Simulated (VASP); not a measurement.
# A VASP study of LaBi (r2SCAN): structure first, properties next

How well does r2SCAN reproduce what experiment finds for LaBi? The cell is relaxed first, and properties follow on it. The steps: full relaxation (r2SCAN), second relaxation, single point with fields (r2SCAN), bands along the symmetry lines (r2SCAN), total and projected DOS (r2SCAN), band structure (r2SCAN + SOC), volume scan with r2SCAN, fit for r2SCAN and vibrations at Γ (r2SCAN). The start is a cell from a database of measured crystal structures.

Calculated with VASP 6.6.1; r2SCAN; plane waves and PAW (La, Bi_d).

**What experiment says.**

For LaBi, rock salt (B1) (powder from In-flux crystals, neon medium), “Tuning the electronic and the crystalline structure of LaBi by pressure” (2016, arxiv:1607.03560) gives, by high-pressure synchrotron XRD: bulk modulus (Birch-Murnaghan fit, reference pressure 0) 52 ± 1 GPa [Birch-Murnaghan fit with P0 and V0 held fixed].

The database entry behind the starting cell differs from later determinations by our own check (about 0.2 % short), so it need not match the best structure at ambient conditions.

### 1. Starting point

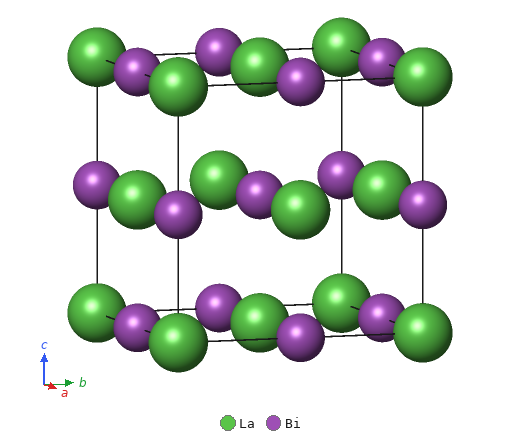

The starting structure, seen slightly off an axis (lanthanum green, bismuth purple). This picture shows the conventional cell, with its axes. Some periodic images of atoms are drawn too.

### 2. Full relaxation (r2SCAN)

The start need not lie at this functional's minimum. ISIF = 3 frees volume, shape and positions, and EDIFFG sets the threshold on forces and stress at which the search stops. r2SCAN adds the kinetic-energy density, costs more than a GGA and is run with LASPH.

Contents of INCAR:

```
SYSTEM = LaBi
PREC = Accurate
ENCUT = 400
EDIFF = 1E-06
NELM = 100
ISMEAR = 1
SIGMA = 0.2
LREAL = .FALSE.
ALGO = Normal
METAGGA = R2SCAN
LASPH = .TRUE.
NBANDS = 19
LORBIT = 11
LWAVE = .FALSE.
LCHARG = .FALSE.
KPAR = 2
IBRION = 2
NSW = 60
ISIF = 3
EDIFFG = -0.01
```

Contents of POSCAR:

```
LaBi
1.0
    0.0000000000      3.2825000000      3.2825000000
    3.2825000000      0.0000000000      3.2825000000
    3.2825000000      3.2825000000      0.0000000000
La Bi
1 1
Direct
    0.0000000000      0.0000000000      0.0000000000
    0.5000000000      0.5000000000      0.5000000000
```

Contents of KPOINTS:

```
Automatic mesh
0
Gamma
6 6 6
0 0 0
```

PAW data sets: La and Bi_d (PBE family, release 64).

Started as:

```bash
$ mpirun -np 2 vasp_std
```

The program printed:

```text
[banner, memory and clock lines left out]
running    2 mpi-ranks, on    1 nodes
 distrk:  each k-point on    1 cores,    2 groups
 distr:  one band on    1 cores,    1 groups

 POSCAR found type information on POSCAR LaBi
 POSCAR found :  2 types and       2 ions
|                                                                             |
|               ----> ADVICE to this user running VASP <----                  |
|                                                                             |
|     You enforced a specific xc type in the INCAR file but a different       |
|     [... a line on the potential file left out ...]
|     I HOPE YOU KNOW WHAT YOU ARE DOING!                                     |
|                                                                             |

 LDA part: xc-table for (None), standard interpolation
 POSCAR, INCAR and KPOINTS ok, starting setup
 FFT: planning ... GRIDC
 FFT: planning ... GRID_SOFT
 FFT: planning ... GRID
 WAVECAR not read
 entering main loop
       N       E                     dE             d eps       ncg     rms          rms(c)
DAV:   1     0.186163912268E+03    0.18616E+03   -0.10246E+04   624   0.160E+03
DAV:   2    -0.681973598389E+02   -0.25436E+03   -0.24729E+03   752   0.353E+02
DAV:   3    -0.958232660749E+02   -0.27626E+02   -0.27027E+02   830   0.162E+02
DAV:   4    -0.973115467464E+02   -0.14883E+01   -0.14862E+01  1165   0.325E+01
DAV:   5    -0.973766095034E+02   -0.65063E-01   -0.65047E-01   880   0.507E+00    0.344E+00
DAV:   6    -0.908158610686E+02    0.65607E+01   -0.19705E+00  1041   0.157E+01    0.196E+00
DAV:   7    -0.908357302883E+02   -0.19869E-01   -0.31340E-01  1016   0.384E+00    0.103E+00
DAV:   8    -0.908545304006E+02   -0.18800E-01   -0.42959E-02  1133   0.172E+00    0.412E-01
DAV:   9    -0.908590016014E+02   -0.44712E-02   -0.23891E-02  1112   0.160E+00    0.105E-01
DAV:  10    -0.908588474778E+02    0.15412E-03   -0.21841E-03  1032   0.449E-01    0.327E-02
DAV:  11    -0.908588537804E+02   -0.63025E-05   -0.15211E-04  1088   0.110E-01    0.156E-02
DAV:  12    -0.908588578430E+02   -0.40626E-05   -0.10640E-04  1008   0.860E-02    0.898E-03
DAV:  13    -0.908588603026E+02   -0.24597E-05   -0.16835E-05  1064   0.352E-02    0.302E-03
DAV:  14    -0.908588586531E+02    0.16495E-05   -0.38097E-06  1024   0.195E-02    0.272E-03
DAV:  15    -0.908588596165E+02   -0.96342E-06   -0.10112E-06   776   0.820E-03
   1 F= -.90858860E+02 E0= -.90859487E+02  d E =-.908589E+02
 curvature:   0.00 expect dE= 0.000E+00 dE for cont linesearch  0.000E+00
 trial: gam= 0.00000 g(F)=  0.183E-58 g(S)=  0.769E-01 ort = 0.000E+00 (trialstep = 0.100E+01)
 search vector abs. value=  0.769E-01
 bond charge predicted
       N       E                     dE             d eps       ncg     rms          rms(c)
DAV:   1    -0.921086376678E+02   -0.12498E+01   -0.41705E+01   850   0.844E+01    0.594E+00
DAV:   2    -0.910541416769E+02    0.10545E+01   -0.30792E+00   906   0.238E+01    0.226E+00
DAV:   3    -0.908675647768E+02    0.18658E+00   -0.78306E-01   919   0.104E+01    0.255E-01
DAV:   4    -0.908666244380E+02    0.94034E-03   -0.24850E-02   969   0.140E+00    0.177E-01
DAV:   5    -0.908666608519E+02   -0.36414E-04   -0.20763E-03  1062   0.286E-01    0.166E-01
DAV:   6    -0.908671133601E+02   -0.45251E-03   -0.85876E-03   971   0.655E-01    0.662E-02
DAV:   7    -0.908669537376E+02    0.15962E-03   -0.93833E-04   975   0.284E-01    0.234E-02
DAV:   8    -0.908669668190E+02   -0.13081E-04   -0.24424E-04  1159   0.112E-01    0.108E-02
DAV:   9    -0.908669621566E+02    0.46625E-05   -0.35022E-05   946   0.566E-02    0.292E-03
DAV:  10    -0.908669620294E+02    0.12719E-06   -0.59665E-06  1008   0.218E-02
   2 F= -.90866962E+02 E0= -.90866983E+02  d E =-.810241E-02
 trial-energy change:   -0.008102  1 .order   -0.010143   -0.076857    0.056572
 step:   0.5533(harm=  0.5760)  dis= 0.00000  next Energy=   -90.879778 (dE=-0.209E-01)
 bond charge predicted
       N       E                     dE             d eps       ncg     rms          rms(c)
DAV:   1    -0.911340449148E+02   -0.26708E+00   -0.78129E+00   856   0.337E+01    0.264E+00
DAV:   2    -0.909189838724E+02    0.21506E+00   -0.54047E-01   856   0.967E+00    0.109E+00
DAV:   3    -0.908784472976E+02    0.40537E-01   -0.18769E-01   908   0.524E+00    0.117E-01
DAV:   4    -0.908791299806E+02   -0.68268E-03   -0.68556E-03   893   0.796E-01    0.866E-02
DAV:   5    -0.908794916613E+02   -0.36168E-03   -0.26570E-03   982   0.444E-01    0.397E-02
DAV:   6    -0.908795258592E+02   -0.34198E-04   -0.19041E-04  1144   0.142E-01    0.223E-02
DAV:   7    -0.908795565685E+02   -0.30709E-04   -0.99275E-05  1019   0.761E-02    0.882E-03
DAV:   8    -0.908795608580E+02   -0.42895E-05   -0.29460E-05  1108   0.424E-02    0.355E-03
DAV:   9    -0.908795610162E+02   -0.15822E-06   -0.31116E-06   844   0.157E-02
   3 F= -.90879561E+02 E0= -.90879796E+02  d E =-.207014E-01
 curvature:  -0.29 expect dE=-0.166E-05 dE for cont linesearch -0.166E-05
 trial: gam=-0.00859 g(F)=  0.106E-57 g(S)=  0.577E-05 ort = 0.666E-03 (trialstep = 0.911E+00)
 search vector abs. value=  0.534E-09
 reached required accuracy - stopping structural energy minimisation
```

Elapsed: 2.3 min, on 2 MPI ranks of AMD EPYC 7R43, shared host; peak memory 0.32 GiB; 4.5 min of CPU time.

The logs omit lines about the potential files and the build; timing stands in the text.

OUTCAR, selected parts (step 2):

```text
ion  position               nearest neighbor table
   1  0.000  0.000  0.000-   2 3.28   2 3.28   2 3.28   2 3.28   2 3.28   2 3.28
   2  0.500  0.500  0.500-   1 3.28   1 3.28   1 3.28   1 3.28   1 3.28   1 3.28

  LATTYP: Found a face centered cubic cell.
 ALAT       =     6.5650000000

 Subroutine GETGRP returns: Found 48 space group operations
 (whereof 48 operations were pure point group operations)

The static configuration has the point symmetry O_h .

 Found     16 irreducible k-points:

   k-points           NKPTS =     16   k-points in BZ     NKDIM =     16   number of bands    NBANDS=     19

   dimension x,y,z NGX =    30 NGY =   30 NGZ =   30
   dimension x,y,z NGXF=    60 NGYF=   60 NGZF=   60

   ENCUT  =  400.0 eV  29.40 Ry    5.42 a.u.   7.57  7.57  7.57*2*pi/ulx,y,z

   NELECT =      26.0000    total number of electrons

 k-points in reciprocal lattice and weights: Automatic mesh
   0.00000000  0.00000000  0.00000000       0.005
   0.16666667  0.00000000  0.00000000       0.037
   0.33333333  0.00000000  0.00000000       0.037
   0.50000000  0.00000000  0.00000000       0.019
   0.16666667  0.16666667  0.00000000       0.028
   0.33333333  0.16666667  0.00000000       0.111
   0.50000000  0.16666667  0.00000000       0.111
  -0.33333333  0.16666667  0.00000000       0.111
  -0.16666667  0.16666667  0.00000000       0.056
[...]
-0.33333333  0.33333333  0.16666667       0.111
  -0.33333333  0.50000000  0.16666667       0.056

 average (electrostatic) potential at core
       1-103.6294       2-109.5798

 E-fermi :   6.6411

 k-point     1 :       0.0000    0.0000    0.0000
  band No.  band energies     occupation
    ...
      6     -15.5704      2.00000
      7     -10.6989      2.00000
      8     -10.6989      2.00000
      9     -10.6989      2.00000
     10      -4.2485      2.00000
     11       6.7462      0.23225
     12       6.7462      0.23224
     13       6.7462      0.23224
     14       7.9920     -0.00000
     15       7.9920     -0.00000
    ...

 k-point     2 :       0.1667    0.0000    0.0000
  band No.  band energies     occupation
    ...
      9     -10.6896      2.00000
     10      -4.0200      2.00000
     11       5.4285      2.00000
     12       5.9958      2.00005
     13       5.9958      2.00005
     14       8.0488     -0.00000
     15       8.2523     -0.00000
     16       8.2523     -0.00000
     17       8.7865     -0.00000
     18       8.8166     -0.00000
    ...

 k-point     3 :       0.3333    0.0000    0.0000
  band No.  band energies     occupation
    ...
      9     -10.6708      2.00000
     10      -3.5320      2.00000
     11       3.8736      2.00000
     12       5.1405      2.00000
     13       5.1405      2.00000
     14       8.2812     -0.00000
     15       8.6315     -0.00000
     16       8.6315     -0.00000
     17       8.8724     -0.00000
     18       8.8724     -0.00000
    ...

  Total        0.0089323      0.0089323      0.0089323     -0.0000000     -0.0000000      0.0000000
  in kB        0.1941904      0.1941904      0.1941904     -0.0000000     -0.0000000      0.0000000
  external PRESSURE =       0.1941904 kB  Pullay stress =       0.0000000 kB

  energy-cutoff  :      400.00
  volume of cell :       73.70
      direct lattice vectors                 reciprocal lattice vectors
     0.000000000  3.327652202  3.327652202    -0.150256087  0.150256087  0.150256087
     3.327652202  0.000000000  3.327652202     0.150256087 -0.150256087  0.150256087
     3.327652202  3.327652202  0.000000000     0.150256087  0.150256087 -0.150256087

 POSITION                                       TOTAL-FORCE (eV/Angst)
 -----------------------------------------------------------------------------------
      0.00000      0.00000      0.00000         0.000000     -0.000000      0.000000
      3.32765      3.32765      3.32765        -0.000000      0.000000     -0.000000
 -----------------------------------------------------------------------------------
    total drift:                                0.000000      0.000000     -0.000000

  FREE ENERGIE OF THE ION-ELECTRON SYSTEM (eV)
  ---------------------------------------------------
  free  energy   TOTEN  =       -90.8795610162 eV

  energy  without entropy=      -90.8802661041  energy(sigma->0) =      -90.87979605

 reached required accuracy - stopping structural energy minimisation

 total charge
# of ion       s       p       d       f       tot
--------------------------------------------------
    1        1.986   5.675   0.634   0.113   8.407
    2        1.393   1.781   9.859   0.000  13.032
--------------------------------------------------
tot          3.378   7.455  10.493   0.113  21.439

[... 3 further parts left out ...]
```

The k-mesh is coarse for a metal. The PAW data sets were made with PBE, which is usual practice but a small mismatch for other functionals. The run keeps the 48 symmetry operations of its start, so it cannot find a distortion of lower symmetry.

Relaxation path:

| step | energy less that of the first step (eV) | largest force (eV/Å) | pressure (GPa) | volume (Å³) |
| --- | --- | --- | --- | --- |
| 1 | 0.0000 | 0.0000 | 2.33 | 70.74 |
| 2 | -0.0081 | 0.0000 | -1.60 | 76.14 |
| 3 | -0.0207 | 0.0000 | 0.02 | 73.70 |

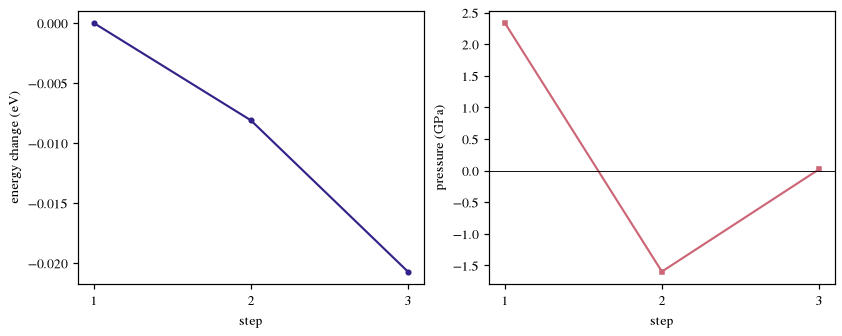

Energy and pressure along the relaxation.

| conventional cell, symmetrised | before | after | change |
| --- | --- | --- | --- |
| a (Å) | 6.565 | 6.655 | +1.4 % |
| b (Å) | 6.565 | 6.655 | +1.4 % |
| c (Å) | 6.565 | 6.655 | +1.4 % |
| volume (Å³/atom) | 35.37 | 36.85 | +4.2 % |

The relaxed structure:

```xyz
2
Lattice="0.0000 3.3277 3.3277 3.3277 0.0000 3.3277 3.3277 3.3277 0.0000" Properties=species:S:1:pos:R:3 pbc="T T T"
La    0.0000    0.0000    0.0000
Bi    3.3277    3.3277    3.3277
```

Numbers from this step:

```
electrons                       : 26
bands                           : 19
irreducible k-points            : 16
symmetry operations             : 48
free energy (TOTEN)             : -90.8796 eV
energy at zero smearing         : -90.8798 eV
Fermi energy                    : 6.641 eV
pressure                        : 0.01942 GPa
metallic                        : yes
SCF cycles over all ionic steps : 34
```

It ends with forces that vanish by symmetry and a pressure of 0.02 GPa. The volume lies +4.2 % from that of the database's start.

### 3. Second relaxation

The basis stayed that of the start cell while the cell moved. A rerun from the cell reached resets it; the error of the finite cutoff stays.

INCAR is that of step 2.

Contents of POSCAR:

```
LaBi
1.0
    0.0000000000      3.3276522019      3.3276522019
    3.3276522019      0.0000000000      3.3276522019
    3.3276522019      3.3276522019      0.0000000000
La Bi
1 1
Direct
    0.0000000000      0.0000000000      0.0000000000
    0.5000000000      0.5000000000      0.5000000000
```

KPOINTS is that of step 2.

Started as:

```bash
$ mpirun -np 2 vasp_std
```

The program printed:

```text
[banner, memory and clock lines left out]
running    2 mpi-ranks, on    1 nodes
 distrk:  each k-point on    1 cores,    2 groups
 distr:  one band on    1 cores,    1 groups

 POSCAR found type information on POSCAR LaBi
 POSCAR found :  2 types and       2 ions
 [... a notice as in an earlier step ...]

 LDA part: xc-table for (None), standard interpolation
 POSCAR, INCAR and KPOINTS ok, starting setup
 FFT: planning ... GRIDC
 FFT: planning ... GRID_SOFT
 FFT: planning ... GRID
 WAVECAR not read
 entering main loop
       N       E                     dE             d eps       ncg     rms          rms(c)
DAV:   1     0.183005210601E+03    0.18301E+03   -0.10022E+04   608   0.160E+03
DAV:   2    -0.649159066354E+02   -0.24792E+03   -0.24264E+03   744   0.360E+02
DAV:   3    -0.949862385680E+02   -0.30070E+02   -0.29433E+02   768   0.162E+02
DAV:   4    -0.973175299871E+02   -0.23313E+01   -0.19470E+01  1178   0.381E+01
DAV:   5    -0.973862509555E+02   -0.68721E-01   -0.68667E-01   861   0.515E+00    0.336E+00
DAV:   6    -0.908363655235E+02    0.65499E+01   -0.19057E+00  1001   0.158E+01    0.189E+00
DAV:   7    -0.908587318084E+02   -0.22366E-01   -0.38672E-01  1085   0.425E+00    0.983E-01
DAV:   8    -0.908755198061E+02   -0.16788E-01   -0.31074E-02  1120   0.157E+00    0.447E-01
DAV:   9    -0.908807315435E+02   -0.52117E-02   -0.23594E-02  1128   0.160E+00    0.110E-01
DAV:  10    -0.908808162884E+02   -0.84745E-04   -0.70889E-03   949   0.517E-01    0.430E-02
DAV:  11    -0.908811106319E+02   -0.29434E-03   -0.37894E-03   968   0.441E-01    0.394E-02
DAV:  12    -0.908806763339E+02    0.43430E-03   -0.39056E-04  1040   0.174E-01    0.206E-02
DAV:  13    -0.908806810674E+02   -0.47336E-05   -0.21354E-05  1032   0.471E-02    0.108E-02
DAV:  14    -0.908806825965E+02   -0.15291E-05   -0.42598E-06  1000   0.177E-02    0.728E-03
DAV:  15    -0.908806835226E+02   -0.92605E-06   -0.51052E-06   909   0.145E-02
   1 F= -.90880684E+02 E0= -.90880920E+02  d E =-.908807E+02
 curvature:   0.00 expect dE= 0.000E+00 dE for cont linesearch  0.000E+00
 trial: gam= 0.00000 g(F)=  0.829E-58 g(S)=  0.493E-05 ort = 0.000E+00 (trialstep = 0.100E+01)
 search vector abs. value=  0.493E-05
 reached required accuracy - stopping structural energy minimisation
```

The job ended after 54 s (2 MPI ranks; peak memory 0.31 GiB).

Parts of OUTCAR (step 3):

```text
  LATTYP: Found a face centered cubic cell.
 ALAT       =     6.6553044038

The static configuration has the point symmetry O_h .

 Found     16 irreducible k-points:

   dimension x,y,z NGX =    32 NGY =   32 NGZ =   32
   dimension x,y,z NGXF=    64 NGYF=   64 NGZF=   64

   ENCUT  =  400.0 eV  29.40 Ry    5.42 a.u.   7.67  7.67  7.67*2*pi/ulx,y,z

   NELECT =      26.0000    total number of electrons

 E-fermi :   6.6412

 k-point     1 :       0.0000    0.0000    0.0000
  band No.  band energies     occupation
    ...
      6     -15.5707      2.00000
      7     -10.6996      2.00000
      8     -10.6996      2.00000
      9     -10.6996      2.00000
     10      -4.2481      2.00000
     11       6.7469      0.22958
     12       6.7469      0.22958
     13       6.7469      0.22958
     14       7.9918     -0.00000
     15       7.9918     -0.00000
    ...

 k-point     2 :       0.1667    0.0000    0.0000
  band No.  band energies     occupation
    ...
      9     -10.6902      2.00000
     10      -4.0195      2.00000
     11       5.4289      2.00000
     12       5.9960      2.00005
     13       5.9960      2.00005
     14       8.0495     -0.00000
     15       8.2526     -0.00000
     16       8.2526     -0.00000
     17       8.7901     -0.00000
     18       8.8194     -0.00000
    ...

  Total        0.0082559      0.0082559      0.0082559      0.0000000     -0.0000000     -0.0000000
  in kB        0.1794868      0.1794868      0.1794868      0.0000000     -0.0000000     -0.0000000
  external PRESSURE =       0.1794868 kB  Pullay stress =       0.0000000 kB

 POSITION                                       TOTAL-FORCE (eV/Angst)
 -----------------------------------------------------------------------------------
      0.00000      0.00000      0.00000         0.000000      0.000000      0.000000
      3.32765      3.32765      3.32765        -0.000000     -0.000000     -0.000000
 -----------------------------------------------------------------------------------
    total drift:                               -0.000000     -0.000000      0.000000

  FREE ENERGIE OF THE ION-ELECTRON SYSTEM (eV)
  ---------------------------------------------------
  free  energy   TOTEN  =       -90.8806835226 eV

  energy  without entropy=      -90.8813939013  energy(sigma->0) =      -90.88092032

 total charge
# of ion       s       p       d       f       tot
--------------------------------------------------
    1        1.985   5.675   0.634   0.113   8.407
    2        1.393   1.781   9.859   0.000  13.032
--------------------------------------------------
tot          3.378   7.455  10.493   0.113  21.439

[... 5 parts as in an earlier step ...]

[... 6 further parts left out ...]
```

CONTCAR:

```
LaBi
   1.00000000000000
     0.0000000000000000    3.3276522018999999    3.3276522018999999
     3.3276522018999999    0.0000000000000000    3.3276522018999999
     3.3276522018999999    3.3276522018999999    0.0000000000000000
  La              Bi
     1     1
Direct
     0.0000000000000000    0.0000000000000000    0.0000000000000000
     0.5000000000000000    0.5000000000000000    0.5000000000000000
```

Little changed from the start: no atom moved by 0.005 Å and no cell edge by 0.1 %.

Numbers from this step:

```
free energy (TOTEN)             : -90.8807 eV
energy at zero smearing         : -90.8809 eV
pressure                        : 0.01795 GPa
SCF cycles over all ionic steps : 15
```

It ends with forces that vanish by symmetry and a pressure of 0.02 GPa. The volume moved by under 0.01 %: the run met its threshold at the first step.

(Part 1 of 5 ends here.)

[Lines on the potential files, build, host, timing and source positions are cut from VASP's logs without a mark.]

[Logs are printed without paths, hosts, clocks, repeated set-up lines and the standing remarks that a program may print on its own settings, such as how far it seeks lower states.]

[Hosts, paths, dates, database ids (printed as entryN), source tags and the programs' standing remarks are cut or masked in the printed files.]

[A measured line is paired with the nearest computed mode of its activity, which favours agreement.]

[In band tables of VASP the shares of atoms and orbitals are scaled to a sum of 1 inside the atoms' spheres.]
